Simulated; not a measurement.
# ScNb: energy and stress against strain

The task, for ScNb: see how energy and stress answer to the strain pattern (1, -1, 0, 0, 0, 0).

Computed with an electronic-structure code (DFT PBEsol, scalar-relativistic, plane waves, PAW, unless a step's input says otherwise).

1 further run of the same task is left out (set aside as unsound or not needed).

## 1. The system as given

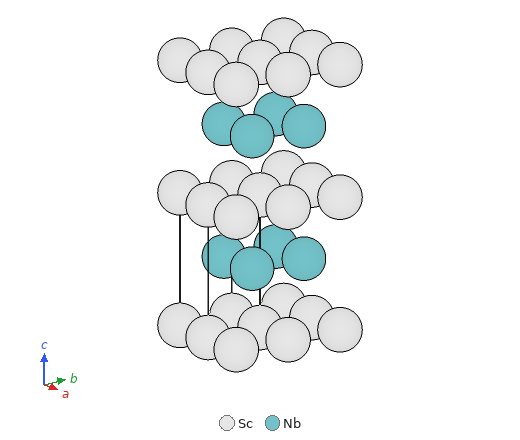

The starting structure, seen slightly off an axis (scandium white, niobium teal). 2×2×2 cells are drawn. Atoms on the faces are drawn again on the opposite ones.

As a file:

```
CELL_PARAMETERS angstrom
3.06564 0.00000 0.00000
-1.53282 2.65493 0.00000
0.00000 0.00000 5.07219
ATOMIC_POSITIONS crystal
Sc 0.00000 0.00000 0.00000
Nb 0.33333 0.66667 0.50000
```

Source of the structure: the Materials Project (structure only).

## 2. Quick check of gap, pressure and forces

The input, input.yaml:

```yaml
crystal:
  lattice:
    - [3.0656443612, 0.0, 0.0]
    - [-1.5328221806, 2.6549258957, 0.0]
    - [0.0, 0.0, 5.072194]
  atoms:
    - { symbol: Sc, position: [0.0, 0.0, 0.0] }
    - { symbol: Nb, position: [0.33333333, 0.66666667, 0.5] }
basis:
  ecutwfc: 420
kpoints:
  mp_grid: { grid: [6, 6, 4] }
hamiltonian:
  xc: pbesol
scf:
  occupations: { method: gaussian, width: 0.1 }
output:
  forces: true
  stress: true
  eigenvalues: true
```

On the command line:

```bash
$ dft run input.yaml --threads 1 --pin off --max-ram 1228MiB --backend cpu --events-out ev --progress --plain --runs-dir out
```

What it wrote:

```text
Warning: RAYON_NUM_THREADS=1 ignored (pool sized by the plan → 1); use --threads N
Engine: dft, aarch64-unknown-linux-gnu
Pseudopotentials: kind: paw
Pseudopotential: Sc, paw, valence charge 11, recommended cutoff 420 eV (normal), Sc.paw
Pseudopotential: Nb, paw, valence charge 13, recommended cutoff 420 eV (normal), Nb.paw
Functional definition: PBEsol
  exchange = pbesol_x
  correlation = pbesol_c
Crystal: 2 atoms, lattice volume = 41.283 Å³
Basis set: ecut = 420 eV, 785 PW (Γ), exchange–correlation on 48×48×72 points (8 copies of the dense FFT grid, shifted against one another)
Bands: 16, of which v1, the nominal top of the filled ones, is band 12 counted from 1 (11 counted from 0)
Symmetry: 12 space group operations
Space group: P-6m2 (ITA 187), of the structure as read, at distance tolerance 3.5e-5 Å
k-points: 21 of 144 (time reversal used)
Non-local potential: Sc, projectors of the file, l = 0: 3, l = 1: 2, l = 2: 3, l = 3: 1
Non-local potential: Nb, projectors of the file, l = 0: 3, l = 1: 2, l = 2: 2, l = 3: 1
PAW form: soft (Blöchl's): semilocal exchange-correlation on the pseudo side does not see the compensation charge
PAW frozen core: Sc, regenerated for the run's functional, and the local potential with it (the file was generated under x = pbe(κ = 0.804, μ = 0.2195149727645171), c = pbe(β = 0.06672455060314922))
PAW frozen core: Nb, regenerated for the run's functional, and the local potential with it (the file was generated under x = pbe(κ = 0.804, μ = 0.2195149727645171), c = pbe(β = 0.06672455060314922))
PAW one-centre angular grid: Sc, 590 points (default); XC on 64 Gauss nodes
PAW one-centre angular grid: Nb, 590 points (default); XC on 64 Gauss nodes
Initial density: superposition of atomic densities (neutral atoms: chi_scale 0, normalization atom), corrected by the library's trained network
Initial wavefunctions: pseudopotential atomic-orbital guess
Functional: x = pbesol(κ = 0.804, μ = 0.12345679012345678), c = pbesol(β = 0.046)
SCF iter   1: F=—  HF=-6606.376783 eV  |F-HF|=—  |Δ(HF+E_count)|=         —  Δρ=8.77e-3  dr2=5.39e-2  ethr=1.77e-3  ⟨swp⟩=4.7  Hψ=1411  notcnv=0
preconditioner: auto → none  [insulator: Δε(μ)=0.193 eV  Ē_g=3.163 eV  σ=0.100 eV  W_gap=0.61  n_scr=10 (ndim 8)  ℏωp=16.3 eV  f_vac=0.000  D(μ)=2.05/eV (n_scr^D=22)  ε∞_Penn≈27.7]
SCF iter   2: F=—  HF=-6606.369848 eV  |F-HF|=—  |Δ(HF+E_count)|=   6.93e-3  Δρ=2.77e-3  dr2=5.19e-3  ethr=2.25e-4  ⟨swp⟩=1.0  Hψ=505  notcnv=0
SCF iter   3: F=—  HF=-6606.369150 eV  |F-HF|=—  |Δ(HF+E_count)|=   6.98e-4  Δρ=1.47e-3  dr2=1.54e-3  ethr=2.16e-5  ⟨swp⟩=2.4  Hψ=450  notcnv=0
SCF iter   4: F=—  HF=-6606.369070 eV  |F-HF|=—  |Δ(HF+E_count)|=   8.08e-5  Δρ=5.24e-4  dr2=1.14e-4  ethr=6.43e-6  ⟨swp⟩=1.0  Hψ=335  notcnv=0
SCF iter   5: F=—  HF=-6606.369069 eV  |F-HF|=—  |Δ(HF+E_count)|=   1.15e-6  Δρ=1.05e-4  dr2=1.57e-6  ethr=4.76e-7  ⟨swp⟩=1.2  Hψ=339  notcnv=0
SCF iter   6: F=—  HF=-6606.369052 eV  |F-HF|=—  |Δ(HF+E_count)|=   1.64e-5  Δρ=1.39e-5  dr2=2.31e-8  ethr=4.17e-10  ⟨swp⟩=2.3  Hψ=1280  notcnv=0
SCF iter   7: F=-6606.369052 eV  HF=-6606.369052 eV  |F-HF|=2.21e-10  |Δ(HF+E_count)|=   1.92e-8  Δρ=1.69e-6  dr2=8.73e-10  ethr=9.62e-11  ⟨swp⟩=2.0  Hψ=1014  notcnv=0
SCF 1 converged in 7 iterations: F = -6606.369052 eV  dr2 = 8.73e-10
SCF converged after 7 iterations
Free energy (F): -6606.369052 eV
Harris-Foulkes:  -6606.369052 eV  (|F-HF|=2.21e-10)
Internal energy: -6606.358126 eV  (E = F + TS)
E sigma→0 (E₀):  -6606.363589 eV
Entropy (-TS):   -0.010926 eV (-5.463 meV/atom)
Fermi energy:    13.284718 eV
--- Per-component energies (eV) ---
  E_band       = -249.292891
  E_kinetic    = 653.494996
  E_local      = -1557.517065  (includes V_loc(G=0)·N_el)
  E_nonlocal   = 206.170220
  E_hartree    = 506.484794
  E_xc         = -276.719613
  E_vxc        = -339.600700  (∫ρ·V_xc dr)
  E_paw        = -3949.821387  (= ΣΔE_a)
  E_vpaw       = -224.809641  (= ΣTr[D̂ρ^β])
  E_aug_tail   = 0.000016  (compensation charges beyond the density's cutoff)
  E_ewald      = -2188.767822
  E_core_change = 0.317734  (= ΣΔE_core)
  E_smearing   = -0.010926  (= −TS)
  E_closure    = 0.000000  (closes the sum)
  Σ components = -6606.369052   (vs F -6606.369052, Δ=0.00e0)
--- Forces (eV/Å), atoms counted from 1 ---
  atom   1  Sc    -0.00000000     0.00000000     0.00000000
  atom   2  Nb     0.00000000    -0.00000000     0.00000000
  max |Σ_I F_I| component: 7.40e-17 eV/Å
--- Stress (GPa, compression-positive) ---
       -4.775149      -0.000000       0.000000
       -0.000000      -4.775149       0.000000
        0.000000       0.000000      -3.368136
  P = ⅓ Tr σ = -4.3061 GPa (-43.061 kbar)
--- Band table (eV; the first three rows and the last of 21) ---
  k-point 0: bands = ["-41.3089", "-35.4964", "-17.5040", "-16.9712", "-16.9712", "-14.1973", "-13.9473", "-13.9473", "7.6209", "10.4440", "13.8725", "13.8725", "14.0986", "14.3295", "15.3886", "15.3886"]
  k-point 1: bands = ["-41.3088", "-35.4971", "-17.4852", "-16.9709", "-16.9709", "-14.2259", "-13.9478", "-13.9478", "8.0826", "10.2718", "13.2071", "13.8015", "13.8015", "14.3199", "14.9779", "14.9779"]
  k-point 2: bands = ["-41.3086", "-35.4977", "-17.4661", "-16.9706", "-16.9706", "-14.2548", "-13.9483", "-13.9483", "8.9921", "9.5845", "12.6460", "13.7513", "13.7513", "14.1471", "14.7637", "14.7637"]
  k-point 20: bands = ["-41.2046", "-35.3979", "-17.4754", "-17.4602", "-17.3586", "-14.3409", "-14.3253", "-14.1314", "11.9167", "11.9540", "12.3553", "12.4273", "12.9074", "13.7773", "15.4015", "15.4363"]
```

Wall time 2.1 s (1 thread of an Arm CPU, shared host); peak memory 0.3 GiB.

The cell is taken as given, not relaxed at this level.

## 3. The undisturbed cell

The input, input.yaml:

```yaml
crystal:
  lattice:
    - [3.0656443612, 0.0, 0.0]
    - [-1.5328221806, 2.6549258957, 0.0]
    - [0.0, 0.0, 5.072194]
  atoms:
    - { symbol: Sc, position: [0.0, 0.0, 0.0] }
    - { symbol: Nb, position: [0.3333333333, 0.6666666667, 0.5] }
basis:
  ecutwfc: 420
kpoints:
  mp_grid: { grid: [18, 18, 10] }
hamiltonian:
  xc: pbesol
scf:
  occupations: { method: gaussian, width: 0.15 }
output:
  forces: true
  stress: true
  eigenvalues: true
```

On the command line:

```bash
$ dft run input.yaml --threads 1 --pin off --max-ram 1228MiB --backend cpu --events-out ev --progress --plain --runs-dir out
```

What it wrote:

```text
Warning: RAYON_NUM_THREADS=1 ignored (pool sized by the plan → 1); use --threads N
Engine: dft, aarch64-unknown-linux-gnu
Pseudopotentials: kind: paw
Pseudopotential: Sc, paw, valence charge 11, recommended cutoff 420 eV (normal), Sc.paw
Pseudopotential: Nb, paw, valence charge 13, recommended cutoff 420 eV (normal), Nb.paw
Functional definition: PBEsol
  exchange = pbesol_x
  correlation = pbesol_c
Crystal: 2 atoms, lattice volume = 41.283 Å³
Basis set: ecut = 420 eV, 785 PW (Γ), exchange–correlation on 48×48×72 points (8 copies of the dense FFT grid, shifted against one another)
Bands: 16, of which v1, the nominal top of the filled ones, is band 12 counted from 1 (11 counted from 0)
Symmetry: 12 space group operations
Space group: P-6m2 (ITA 187), of the structure as read, at distance tolerance 3.5e-5 Å
k-points: 222 of 3240 (time reversal used)
Non-local potential: Sc, projectors of the file, l = 0: 3, l = 1: 2, l = 2: 3, l = 3: 1
Non-local potential: Nb, projectors of the file, l = 0: 3, l = 1: 2, l = 2: 2, l = 3: 1
PAW form: soft (Blöchl's): semilocal exchange-correlation on the pseudo side does not see the compensation charge
PAW frozen core: Sc, regenerated for the run's functional, and the local potential with it (the file was generated under x = pbe(κ = 0.804, μ = 0.2195149727645171), c = pbe(β = 0.06672455060314922))
PAW frozen core: Nb, regenerated for the run's functional, and the local potential with it (the file was generated under x = pbe(κ = 0.804, μ = 0.2195149727645171), c = pbe(β = 0.06672455060314922))
PAW one-centre angular grid: Sc, 590 points (default); XC on 64 Gauss nodes
PAW one-centre angular grid: Nb, 590 points (default); XC on 64 Gauss nodes
Initial density: superposition of atomic densities (neutral atoms: chi_scale 0, normalization atom), corrected by the library's trained network
Initial wavefunctions: pseudopotential atomic-orbital guess
Functional: x = pbesol(κ = 0.804, μ = 0.12345679012345678), c = pbesol(β = 0.046)
SCF iter   1: F=—  HF=-6606.395431 eV  |F-HF|=—  |Δ(HF+E_count)|=         —  Δρ=8.69e-3  dr2=7.05e-2  ethr=1.77e-3  ⟨swp⟩=4.6  Hψ=14620  notcnv=0
preconditioner: auto → Kerker (q_TF=auto, 2.492 Å⁻¹)  [metal: Δε(μ)=0.010 eV  Ē_g=3.166 eV  σ=0.150 eV  W_gap=0.04  n_scr=10 (ndim 8)  ℏωp=16.3 eV  f_vac=0.000  D(μ)=2.27/eV (n_scr^D=22)]
SCF iter   2: F=—  HF=-6606.388489 eV  |F-HF|=—  |Δ(HF+E_count)|=   6.94e-3  Δρ=4.06e-3  dr2=1.35e-2  ethr=2.94e-4  ⟨swp⟩=1.0  Hψ=5328  notcnv=0
SCF iter   3: F=—  HF=-6606.386463 eV  |F-HF|=—  |Δ(HF+E_count)|=   2.03e-3  Δρ=6.97e-4  dr2=2.12e-4  ethr=5.61e-5  ⟨swp⟩=2.0  Hψ=3974  notcnv=0
SCF iter   4: F=—  HF=-6606.386431 eV  |F-HF|=—  |Δ(HF+E_count)|=   3.23e-5  Δρ=1.16e-4  dr2=6.26e-6  ethr=8.82e-7  ⟨swp⟩=2.1  Hψ=4434  notcnv=0
SCF iter   5: F=—  HF=-6606.386412 eV  |F-HF|=—  |Δ(HF+E_count)|=   1.91e-5  Δρ=2.87e-5  dr2=4.93e-7  ethr=2.61e-8  ⟨swp⟩=2.2  Hψ=6223  notcnv=0
SCF iter   6: F=-6606.386412 eV  HF=-6606.386412 eV  |F-HF|=7.37e-9  |Δ(HF+E_count)|=   4.76e-8  Δρ=6.66e-6  dr2=1.89e-8  ethr=4.17e-10  ⟨swp⟩=5.0  Hψ=13524  notcnv=0
SCF 1 converged in 6 iterations: F = -6606.386412 eV  dr2 = 1.89e-8
SCF converged after 6 iterations
Free energy (F): -6606.386412 eV
Harris-Foulkes:  -6606.386412 eV  (|F-HF|=7.37e-9)
Internal energy: -6606.361108 eV  (E = F + TS)
E sigma→0 (E₀):  -6606.373760 eV
Entropy (-TS):   -0.025304 eV (-12.652 meV/atom)
Fermi energy:    13.268011 eV
--- Per-component energies (eV) ---
  E_band       = -249.465368
  E_kinetic    = 653.454060
  E_local      = -1557.225485  (includes V_loc(G=0)·N_el)
  E_nonlocal   = 206.075312
  E_hartree    = 506.299677
  E_xc         = -276.726380
  E_vxc        = -339.607687  (∫ρ·V_xc dr)
  E_paw        = -3949.788221  (= ΣΔE_a)
  E_vpaw       = -224.762372  (= ΣTr[D̂ρ^β])
  E_aug_tail   = 0.000016  (compensation charges beyond the density's cutoff)
  E_ewald      = -2188.767822
  E_core_change = 0.317734  (= ΣΔE_core)
  E_smearing   = -0.025304  (= −TS)
  E_closure    = 0.000000  (closes the sum)
  Σ components = -6606.386412   (vs F -6606.386412, Δ=0.00e0)
--- Forces (eV/Å), atoms counted from 1 ---
  atom   1  Sc    -0.00000000     0.00000000     0.00000000
  atom   2  Nb     0.00000000    -0.00000000     0.00000000
  max |Σ_I F_I| component: 1.85e-17 eV/Å
--- Stress (GPa, compression-positive) ---
       -3.983796      -0.000000      -0.000000
       -0.000000      -3.983796      -0.000000
       -0.000000      -0.000000      -4.343509
  P = ⅓ Tr σ = -4.1037 GPa (-41.037 kbar)
--- Band table (eV; the first three rows and the last of 222) ---
  k-point 0: bands = ["-41.3050", "-35.5231", "-17.4882", "-16.9726", "-16.9726", "-14.2194", "-13.9744", "-13.9744", "7.6217", "10.4431", "13.8745", "13.8745", "14.1021", "14.3215", "15.3651", "15.3651"]
  k-point 1: bands = ["-41.3049", "-35.5232", "-17.4846", "-16.9726", "-16.9726", "-14.2248", "-13.9745", "-13.9745", "7.6985", "10.4237", "13.8590", "13.8590", "13.8652", "14.3736", "15.2215", "15.2215"]
  k-point 2: bands = ["-41.3048", "-35.5235", "-17.4752", "-16.9724", "-16.9724", "-14.2393", "-13.9747", "-13.9747", "7.9225", "10.3457", "13.4321", "13.8228", "13.8228", "14.3518", "15.0457", "15.0457"]
  k-point 221: bands = ["-41.2007", "-35.4246", "-17.4763", "-17.4613", "-17.3425", "-14.3677", "-14.3519", "-14.1540", "11.9248", "11.9554", "12.3544", "12.4228", "12.9157", "13.7561", "15.3901", "15.4234"]
```

Run time: 15 s. Hardware: 1 thread of an Arm CPU, shared host; peak memory 0.44 GiB.

The reference gives a free energy of -6606.3864 eV, pressure -4.10 GPa, largest force 0.000 eV/Å and gap on the mesh none (metal).

## 4. Next: energy and stress against strain

The cell is strained by ε times the Voigt pattern (1, -1, 0, 0, 0, 0) (xx, yy, zz, yz, xz, xy; engineering shear), with fractional coordinates fixed (clamped ions). The stress on the pattern is the sum of the stress components weighted by it, tension positive.

## 5. Point ε = -0.0200

Edit input.yaml of step 3 so:

```diff
@@ -2,4 +2,4 @@
   lattice:
-    - [3.0656443612, 0.0, 0.0]
-    - [-1.5328221806, 2.6549258957, 0.0]
+    - [3.0043314739, 0.0, 0.0]
+    - [-1.502165737, 2.7080244136, 0.0]
     - [0.0, 0.0, 5.072194]
```

On the command line:

```bash
$ dft run input.yaml --threads 1 --pin off --max-ram 1228MiB --backend cpu --events-out ev --progress --plain --runs-dir out
```

What it wrote:

```text
Warning: RAYON_NUM_THREADS=1 ignored (pool sized by the plan → 1); use --threads N
Engine: dft, aarch64-unknown-linux-gnu
Pseudopotentials: kind: paw
Pseudopotential: Sc, paw, valence charge 11, recommended cutoff 420 eV (normal), Sc.paw
Pseudopotential: Nb, paw, valence charge 13, recommended cutoff 420 eV (normal), Nb.paw
Functional definition: PBEsol
  exchange = pbesol_x
  correlation = pbesol_c
Crystal: 2 atoms, lattice volume = 41.266 Å³
Basis set: ecut = 420 eV, 789 PW (Γ), exchange–correlation on 48×48×72 points (8 copies of the dense FFT grid, shifted against one another)
Bands: 16, of which v1, the nominal top of the filled ones, is band 12 counted from 1 (11 counted from 0)
Symmetry: 4 space group operations
Space group: Amm2 (ITA 38), of the structure as read, at distance tolerance 3.5e-5 Å
k-points: 546 of 3240 (time reversal used)
Non-local potential: Sc, projectors of the file, l = 0: 3, l = 1: 2, l = 2: 3, l = 3: 1
Non-local potential: Nb, projectors of the file, l = 0: 3, l = 1: 2, l = 2: 2, l = 3: 1
PAW form: soft (Blöchl's): semilocal exchange-correlation on the pseudo side does not see the compensation charge
PAW frozen core: Sc, regenerated for the run's functional, and the local potential with it (the file was generated under x = pbe(κ = 0.804, μ = 0.2195149727645171), c = pbe(β = 0.06672455060314922))
PAW frozen core: Nb, regenerated for the run's functional, and the local potential with it (the file was generated under x = pbe(κ = 0.804, μ = 0.2195149727645171), c = pbe(β = 0.06672455060314922))
PAW one-centre angular grid: Sc, 590 points (default); XC on 64 Gauss nodes
PAW one-centre angular grid: Nb, 590 points (default); XC on 64 Gauss nodes
Initial density: superposition of atomic densities (neutral atoms: chi_scale 0, normalization atom), corrected by the library's trained network
Initial wavefunctions: pseudopotential atomic-orbital guess
Functional: x = pbesol(κ = 0.804, μ = 0.12345679012345678), c = pbesol(β = 0.046)
SCF iter   1: F=—  HF=-6606.387990 eV  |F-HF|=—  |Δ(HF+E_count)|=         —  Δρ=8.63e-3  dr2=6.77e-2  ethr=1.77e-3  ⟨swp⟩=4.5  Hψ=36057  notcnv=0
preconditioner: auto → Kerker (q_TF=auto, 2.493 Å⁻¹)  [metal: Δε(μ)=0.003 eV  Ē_g=3.167 eV  σ=0.150 eV  W_gap=0.01  n_scr=10 (ndim 8)  ℏωp=16.3 eV  f_vac=0.000  D(μ)=2.40/eV (n_scr^D=22)]
SCF iter   2: F=—  HF=-6606.381188 eV  |F-HF|=—  |Δ(HF+E_count)|=   6.80e-3  Δρ=4.01e-3  dr2=1.28e-2  ethr=2.82e-4  ⟨swp⟩=1.0  Hψ=13105  notcnv=0
SCF iter   3: F=—  HF=-6606.379247 eV  |F-HF|=—  |Δ(HF+E_count)|=   1.94e-3  Δρ=6.94e-4  dr2=2.10e-4  ethr=5.33e-5  ⟨swp⟩=2.0  Hψ=9865  notcnv=0
SCF iter   4: F=—  HF=-6606.379214 eV  |F-HF|=—  |Δ(HF+E_count)|=   3.30e-5  Δρ=1.15e-4  dr2=5.99e-6  ethr=8.74e-7  ⟨swp⟩=2.0  Hψ=10855  notcnv=0
SCF iter   5: F=—  HF=-6606.379196 eV  |F-HF|=—  |Δ(HF+E_count)|=   1.81e-5  Δρ=2.84e-5  dr2=4.77e-7  ethr=2.50e-8  ⟨swp⟩=2.1  Hψ=15368  notcnv=0
SCF iter   6: F=-6606.379196 eV  HF=-6606.379196 eV  |F-HF|=6.77e-9  |Δ(HF+E_count)|=   4.63e-8  Δρ=6.68e-6  dr2=1.80e-8  ethr=4.17e-10  ⟨swp⟩=5.0  Hψ=33190  notcnv=0
SCF 1 converged in 6 iterations: F = -6606.379196 eV  dr2 = 1.80e-8
SCF converged after 6 iterations
Free energy (F): -6606.379196 eV
Harris-Foulkes:  -6606.379196 eV  (|F-HF|=6.77e-9)
Internal energy: -6606.352549 eV  (E = F + TS)
E sigma→0 (E₀):  -6606.365873 eV
Entropy (-TS):   -0.026647 eV (-13.324 meV/atom)
Fermi energy:    13.271314 eV
--- Per-component energies (eV) ---
  E_band       = -249.263668
  E_kinetic    = 653.520462
  E_local      = -1557.484022  (includes V_loc(G=0)·N_el)
  E_nonlocal   = 206.127888
  E_hartree    = 506.494030
  E_xc         = -276.739332
  E_vxc        = -339.625884  (∫ρ·V_xc dr)
  E_paw        = -3949.807975  (= ΣΔE_a)
  E_vpaw       = -224.791604  (= ΣTr[D̂ρ^β])
  E_aug_tail   = 0.000016  (compensation charges beyond the density's cutoff)
  E_ewald      = -2188.781352
  E_core_change = 0.317734  (= ΣΔE_core)
  E_smearing   = -0.026647  (= −TS)
  E_closure    = 0.000000  (closes the sum)
  Σ components = -6606.379196   (vs F -6606.379196, Δ=0.00e0)
--- Forces (eV/Å), atoms counted from 1 ---
  atom   1  Sc    -0.00000000     0.06388490     0.00000000
  atom   2  Nb     0.00000000    -0.06388812     0.00000000
  max |Σ_I F_I| component: 3.22e-6 eV/Å
--- Stress (GPa, compression-positive) ---
       -2.499389       0.000000       0.000000
        0.000000      -5.369910       0.000000
        0.000000       0.000000      -4.328365
  P = ⅓ Tr σ = -4.0659 GPa (-40.659 kbar)
--- Band table (eV; the first three rows and the last of 546) ---
  k-point 0: bands = ["-41.2916", "-35.5185", "-17.4787", "-16.9919", "-16.9186", "-14.2138", "-13.9810", "-13.9554", "7.6288", "10.4500", "13.5647", "14.1081", "14.2195", "14.3234", "15.1264", "15.4212"]
  k-point 1: bands = ["-41.2916", "-35.5186", "-17.4751", "-16.9918", "-16.9185", "-14.2193", "-13.9811", "-13.9555", "7.7056", "10.4306", "13.5507", "13.8709", "14.2016", "14.3758", "15.0113", "15.4324"]
  k-point 2: bands = ["-41.2915", "-35.5189", "-17.4656", "-16.9917", "-16.9184", "-14.2337", "-13.9813", "-13.9557", "7.9299", "10.3526", "13.4345", "13.5211", "14.1607", "14.3533", "14.8371", "15.2651"]
  k-point 545: bands = ["-41.1917", "-35.4246", "-17.5828", "-17.3386", "-17.2560", "-14.4676", "-14.1886", "-14.1566", "11.0951", "11.5500", "12.3604", "13.1245", "13.3490", "13.6232", "15.1821", "15.4674"]
```

Wall time 35 s (1 thread of an Arm CPU, shared host); peak memory 0.64 GiB.

## 6. ε = 0.0150

Edit input.yaml of step 5 so:

```diff
@@ -2,4 +2,4 @@
   lattice:
-    - [3.0043314739, 0.0, 0.0]
-    - [-1.502165737, 2.7080244136, 0.0]
+    - [3.1116290266, 0.0, 0.0]
+    - [-1.5558145133, 2.6151020073, 0.0]
     - [0.0, 0.0, 5.072194]
```

On the command line:

```bash
$ dft run input.yaml --threads 1 --pin off --max-ram 1228MiB --backend cpu --events-out ev --progress --plain --runs-dir out
```

What it wrote:

```text
[... 31 lines left out ...]
SCF 1 converged in 6 iterations: F = -6606.382455 eV  dr2 = 1.81e-8
SCF converged after 6 iterations
Free energy (F): -6606.382455 eV
Harris-Foulkes:  -6606.382455 eV  (|F-HF|=6.82e-9)
Internal energy: -6606.356399 eV  (E = F + TS)
E sigma→0 (E₀):  -6606.369427 eV
Entropy (-TS):   -0.026056 eV (-13.028 meV/atom)
Fermi energy:    13.270393 eV
--- Per-component energies (eV) ---
  E_band       = -249.352028
  E_kinetic    = 653.490073
  E_local      = -1557.340040  (includes V_loc(G=0)·N_el)
  E_nonlocal   = 206.103556
  E_hartree    = 506.394227
  E_xc         = -276.733392
  E_vxc        = -339.617538  (∫ρ·V_xc dr)
  E_paw        = -3949.798800  (= ΣΔE_a)
  E_vpaw       = -224.777997  (= ΣTr[D̂ρ^β])
  E_aug_tail   = 0.000017  (compensation charges beyond the density's cutoff)
  E_ewald      = -2188.789775
  E_core_change = 0.317734  (= ΣΔE_core)
  E_smearing   = -0.026056  (= −TS)
  E_closure    = 0.000000  (closes the sum)
  Σ components = -6606.382455   (vs F -6606.382455, Δ=0.00e0)
--- Forces (eV/Å), atoms counted from 1 ---
  atom   1  Sc     0.00000000    -0.05254361     0.00000000
  atom   2  Nb     0.00000000     0.05254662     0.00000000
  max |Σ_I F_I| component: 3.00e-6 eV/Å
--- Stress (GPa, compression-positive) ---
       -5.002252       0.000000       0.000000
        0.000000      -2.915072       0.000000
        0.000000       0.000000      -4.327466
  P = ⅓ Tr σ = -4.0816 GPa (-40.816 kbar)
--- Band table (eV; the first three rows and the last of 546) ---
  k-point 0: bands = ["-41.2975", "-35.5204", "-17.4828", "-16.9863", "-16.9400", "-14.2161", "-13.9786", "-13.9633", "7.6256", "10.4470", "13.6381", "14.1055", "14.1297", "14.3237", "15.1836", "15.4522"]
  k-point 1: bands = ["-41.2975", "-35.5205", "-17.4792", "-16.9863", "-16.9399", "-14.2216", "-13.9787", "-13.9634", "7.7024", "10.4276", "13.6240", "13.8679", "14.1132", "14.3754", "15.0651", "15.3759"]
  k-point 2: bands = ["-41.2974", "-35.5208", "-17.4697", "-16.9861", "-16.9397", "-14.2360", "-13.9789", "-13.9636", "7.9266", "10.3495", "13.4347", "13.5909", "14.0734", "14.3530", "14.8907", "15.2058"]
  k-point 545: bands = ["-41.2082", "-35.4361", "-17.5209", "-17.3525", "-17.2642", "-14.3939", "-14.2149", "-14.1670", "11.1308", "11.5700", "12.4379", "13.0926", "13.1947", "13.5426", "15.2467", "15.5096"]
```

Wall time 34 s (1 thread of an Arm CPU, shared host); peak memory 0.65 GiB.

[end of part 1 of 2]
